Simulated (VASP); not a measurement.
# Band structure of SnO

A single layer of SnO with a rectangular cell, 2.6 Å from its lowest to its highest nuclei; a = 4.222 Å and b = 3.355 Å in the plane. These bands were taken from an r²SCAN calculation by VASP (a plane-wave cutoff of 400 eV and 6 × 7 × 1 k-points). Dots are the computed points. Zero is the top of the valence band.

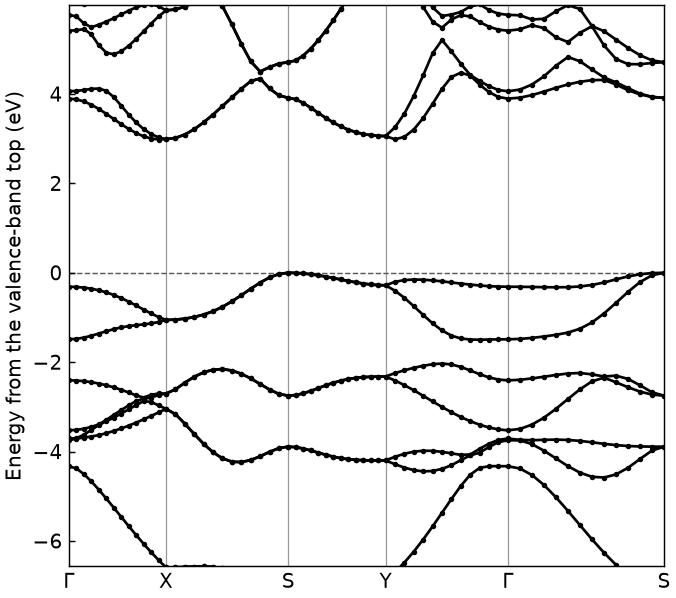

## Exercises

1. Where on the path is the highest filled state?
2. Where does the lowest empty state lie?
3. Is the gap on this path direct, and how large is it?

## Answers

1. At S.
2. Between X and Γ (about 8 % of the way from X). Another minimum, between Y and Γ (about 8 % of the way from Y), lies only 5 meV higher.
3. Indirect, 2.98 eV; the smallest vertical gap is 3.19 eV.

Spin–orbit coupling is left out.

The run (VASP, SCF, bands and DOS, r2SCAN, SnO, 4 atoms, k-mesh 6×7×1, cutoff 400 eV) took 77 s on 2 MPI ranks of Intel Xeon 6975P-C (Granite Rapids), shared host.
